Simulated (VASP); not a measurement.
# HfS2: band edges, masses and strain, part 3 of 10

Wanted: where the band edges of HfS2 lie, how heavy the carriers are and how strain moves the gap. The start is a computed cell from the Materials Project.

VASP 6.6.1, plane waves and PAW; the level of theory is named at each step.

So far, least gap on mesh and path (eV): step 3 (bands on a dense mesh, PBE) 1.17; step 5 (bands with spin-orbit coupling, PBE, spin-orbit coupling) 1.11.

**6. Effective masses with spin-orbit coupling**

Level of this step: PBE, spin-orbit coupling; plane waves and PAW (Hf_pv, S) (VASP).

The masses are taken again with the coupling, at the edges of the step before.

Contents of INCAR:

```
SYSTEM = HfS2
PREC = Accurate
ENCUT = 400
EDIFF = 1E-08
NELM = 100
ISMEAR = 0
SIGMA = 0.02
LREAL = .FALSE.
ALGO = Normal
GGA = PE
LNONCOLLINEAR = .TRUE.
MAGMOM = 0 0 0 0 0 0 0 0 0
NBANDS = 34
GGA_COMPAT = .FALSE.
LASPH = .TRUE.
LSORBIT = .TRUE.
LMAXMIX = 4
LORBIT = 11
LWAVE = .FALSE.
LCHARG = .FALSE.
KPAR = 4
```

Contents of POSCAR:

```
HfS2
1.0
    3.6396640000      0.0000000000      0.0000000000
   -1.8198320000      3.1520420000      0.0000000000
    0.0000000000      0.0000000000      6.0555620000
Hf S
1 2
Direct
    0.0000000000      0.0000000000      0.0000000000
    0.6666670000      0.3333330000      0.7618284402
    0.3333330000      0.6666670000      0.2381715598
```

Contents of KPOINTS:

```
Automatic mesh
0
Gamma
8 8 6
0 0 0
```

Contents of KPOINTS_OPT:

```
points round the band edges
26
Reciprocal
  0.0000000000   0.0000000000   0.0000000000 1
  0.5000000000  -0.0000000000   0.5000000000 1
 -0.0046341641   0.0023170821   0.0000000000 1
  0.0046341641  -0.0023170821   0.0000000000 1
  0.0000000000  -0.0040133045   0.0000000000 1
  0.0000000000   0.0040133045   0.0000000000 1
  0.0000000000   0.0000000000  -0.0077101810 1
  0.0000000000   0.0000000000   0.0077101810 1
 -0.0173781155   0.0086890578   0.0000000000 1
  0.0173781155  -0.0086890578   0.0000000000 1
  0.0000000000  -0.0150498920   0.0000000000 1
  0.0000000000   0.0150498920   0.0000000000 1
  0.0000000000   0.0000000000  -0.0289131788 1
  0.0000000000   0.0000000000   0.0289131788 1
  0.4953658359   0.0023170821   0.5000000000 1
  0.5046341641  -0.0023170821   0.5000000000 1
  0.5000000000  -0.0040133045   0.5000000000 1
  0.5000000000   0.0040133045   0.5000000000 1
  0.5000000000   0.0000000000   0.4922898190 1
  0.5000000000   0.0000000000   0.5077101810 1
  0.4826218845   0.0086890578   0.5000000000 1
  0.5173781155  -0.0086890578   0.5000000000 1
  0.5000000000  -0.0150498920   0.5000000000 1
  0.5000000000   0.0150498920   0.5000000000 1
  0.5000000000   0.0000000000   0.4710868212 1
  0.5000000000   0.0000000000   0.5289131788 1
```

Potentials, in the order of the species: Hf_pv and S (PBE family, release 64).

Launch:

```
$ mpirun -np 4 vasp_ncl
```

What it wrote:

```text
[... set-up lines as in an earlier step ...]
 entering main loop
       N       E                     dE             d eps       ncg     rms          rms(c)
[... 12 cycles as in an earlier step ...]
DAV:  13    -0.235613161517E+02   -0.97184E-05   -0.12029E-05  3708   0.222E-02    0.515E-02
DAV:  14    -0.235613169747E+02   -0.82299E-06   -0.87778E-06  4368   0.168E-02    0.944E-03
DAV:  15    -0.235613179172E+02   -0.94253E-06   -0.17152E-06  4032   0.823E-03    0.419E-03
DAV:  16    -0.235613180201E+02   -0.10292E-06   -0.92905E-08  4240   0.176E-03    0.236E-03
DAV:  17    -0.235613180667E+02   -0.46537E-07   -0.79859E-09  3328   0.493E-04    0.150E-03
DAV:  18    -0.235613181040E+02   -0.37311E-07   -0.13629E-08  3394   0.640E-04    0.738E-04
DAV:  19    -0.235613180970E+02    0.69720E-08   -0.68024E-10  2430   0.173E-04
   1 F= -.23561318E+02 E0= -.23561318E+02  d E =-.617292E-21  mag=    -0.0000    -0.0000    -0.0000
 Start KPOINTS_OPT (optional k-point list driver)
k-point batch [1-26\26]
       N       E                     dE             ncg
DAV:   1    -0.181728962598E+04   -0.10596E+05     1872
DAV:   2    -0.466854491661E+04   -0.28513E+04     2306
DAV:   3    -0.485504767370E+04   -0.18650E+03     2154
DAV:   4    -0.485998006709E+04   -0.49324E+01     2298
DAV:   5    -0.486010387317E+04   -0.12381E+00     2306
DAV:   6    -0.486010797664E+04   -0.41035E-02     2412
DAV:   7    -0.486010811503E+04   -0.13839E-03     2360
DAV:   8    -0.486010812122E+04   -0.61876E-05     2382
DAV:   9    -0.486010812157E+04   -0.35045E-06     2166
DAV:  10    -0.486010812158E+04   -0.16053E-07     1750
DAV:  11    -0.486010812158E+04   -0.15316E-08     1586
```

Wall time 97 s (4 MPI ranks of Intel Xeon Platinum 8488C (Sapphire Rapids), shared host); peak memory 1.6 GiB.

Parts of OUTCAR (step 6):

```text
   NELECT =      22.0000    total number of electrons

 E-fermi :   3.0350

 k-point     1 :       0.0000    0.0000    0.0000
  band No.  band energies     occupation
    ...
     18       2.7197      1.00000
     19       2.8692      1.00000
     20       2.8692      1.00000
     21       2.9110      1.00000
     22       2.9110      1.00000
     23       4.8573      0.00000
     24       4.8573      0.00000
     25       4.9024      0.00000
     26       4.9024      0.00000
     27       5.5742      0.00000
    ...

  Total        0.1573989      0.1573990      0.4224104      0.0000000     -0.0000000      0.0000000
  in kB        3.6299833      3.6299845      9.7417609      0.0000000     -0.0000000      0.0000000
  external PRESSURE =       5.6672429 kB  Pullay stress =       0.0000000 kB

 POSITION                                       TOTAL-FORCE (eV/Angst)
 -----------------------------------------------------------------------------------
      0.00000      0.00000      0.00000         0.000000      0.000000      0.000000
      1.81983      1.05068      4.61330        -0.000000      0.000000      0.001349
     -0.00000      2.10136      1.44226         0.000000     -0.000000     -0.001349
 -----------------------------------------------------------------------------------
    total drift:                                0.000000     -0.000000     -0.000000

  FREE ENERGIE OF THE ION-ELECTRON SYSTEM (eV)
  ---------------------------------------------------
  free  energy   TOTEN  =       -23.5613180970 eV

  energy  without entropy=      -23.5613180970  energy(sigma->0) =      -23.56131810

 Spin-Orbit-Coupling matrix elements
 Ion:    1  E_soc:     -1.2847098
 Ion:    2  E_soc:     -0.0030412
 Ion:    3  E_soc:     -0.0030412

 magnetization (x)
# of ion       s       p       d       tot
------------------------------------------
    1       -0.000   0.000   0.000   0.000
    2       -0.000   0.000   0.000  -0.000
    3        0.000  -0.000   0.000  -0.000
--------------------------------------------------
tot         -0.000  -0.000   0.000  -0.000

 magnetization (y)
# of ion       s       p       d       tot
------------------------------------------
    1       -0.000   0.000   0.000  -0.000
    2        0.000   0.000   0.000   0.000
    3        0.000   0.000   0.000   0.000
--------------------------------------------------
tot         -0.000   0.000   0.000  -0.000

 magnetization (z)
# of ion       s       p       d       tot
------------------------------------------
    1        0.000  -0.000   0.000   0.000
    2        0.000   0.000   0.000   0.000
    3        0.000   0.000   0.000   0.000
--------------------------------------------------
tot          0.000  -0.000   0.000   0.000

[... 9 parts as in an earlier step ...]

[... 8 further parts left out ...]
```

This step gave:

| Property | Result |
| --- | --- |
| SCF cycles | 19 |
| Fermi energy | 3.035 eV |
| pressure | 0.5667 GPa |

The spin moment in the PAW sphere vanishes on all atoms.

On-site spin-orbit energy by atom:

| atom | on-site spin-orbit energy (eV) |
| --- | --- |
| Hf1 | -1.28 |
| S2 | 0.00 |
| S3 | 0.00 |

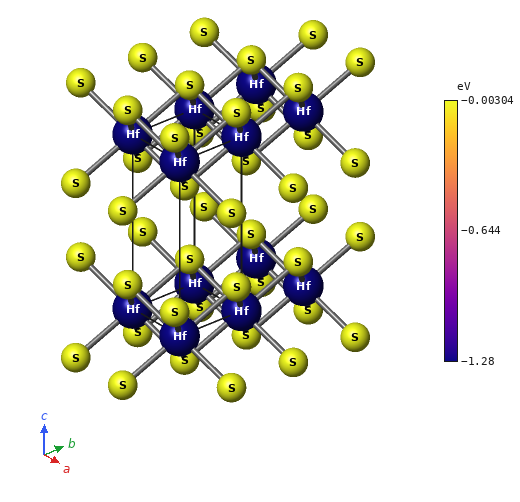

Atoms coloured by on-site spin-orbit energy. 1×2×1 cells are drawn. Some periodic images of atoms are drawn too.

Central differences; holes have negative curvature. Effective masses along the Cartesian axes:

| edge | band from the gap | direction | step (Å⁻¹) | mass (electron masses) |
| --- | --- | --- | --- | --- |
| VBM | -1 | x | 0.008 | -0.2401 |
| VBM | -2 | x | 0.008 | -0.2401 |
| VBM | -3 | x | 0.008 | -0.9075 |
| VBM | -4 | x | 0.008 | -0.9075 |
| VBM | -1 | y | 0.008 | -0.2401 |
| VBM | -2 | y | 0.008 | -0.24 |
| VBM | -3 | y | 0.008 | -0.9076 |
| VBM | -4 | y | 0.008 | -0.9076 |
| VBM | -1 | z | 0.008 | -4.263 |
| VBM | -2 | z | 0.008 | -4.262 |
| VBM | -3 | z | 0.008 | -0.4029 |
| VBM | -4 | z | 0.008 | -0.4029 |
| VBM | -1 | x | 0.03 | -0.2506 |
| VBM | -2 | x | 0.03 | -0.2506 |
| VBM | -3 | x | 0.03 | -0.8981 |
| VBM | -4 | x | 0.03 | -0.8981 |
| VBM | -1 | y | 0.03 | -0.2507 |
| VBM | -2 | y | 0.03 | -0.2507 |
| VBM | -3 | y | 0.03 | -0.8988 |
| VBM | -4 | y | 0.03 | -0.8988 |
| VBM | -1 | z | 0.03 | -4.316 |
| VBM | -2 | z | 0.03 | -4.316 |
| VBM | -3 | z | 0.03 | -0.4163 |
| VBM | -4 | z | 0.03 | -0.4163 |
| CBM | 1 | x | 0.008 | 0.709 |
| CBM | 2 | x | 0.008 | 0.7091 |
| CBM | 1 | y | 0.008 | 0.3233 |
| CBM | 2 | y | 0.008 | 0.3233 |
| CBM | 1 | z | 0.008 | 1.816 |
| CBM | 2 | z | 0.008 | 1.816 |
| CBM | 1 | x | 0.03 | 0.7096 |
| CBM | 2 | x | 0.03 | 0.7096 |
| CBM | 1 | y | 0.03 | 0.3251 |
| CBM | 2 | y | 0.03 | 0.3251 |
| CBM | 1 | z | 0.03 | 1.825 |
| CBM | 2 | z | 0.03 | 1.825 |

(Continued in part 4 of 10.)

[Lines on the potential files, build, host, timing and source positions are cut from VASP's logs without a mark.]

[Logs are printed without paths, hosts, clocks, repeated set-up lines and the standing remarks that a program may print on its own settings, such as how far it seeks lower states.]

[Hosts, paths, dates, database ids (printed as entryN), source tags and the programs' standing remarks are cut or masked in the printed files.]

[In band tables of VASP the shares of atoms and orbitals are scaled to a sum of 1 inside the atoms' spheres.]
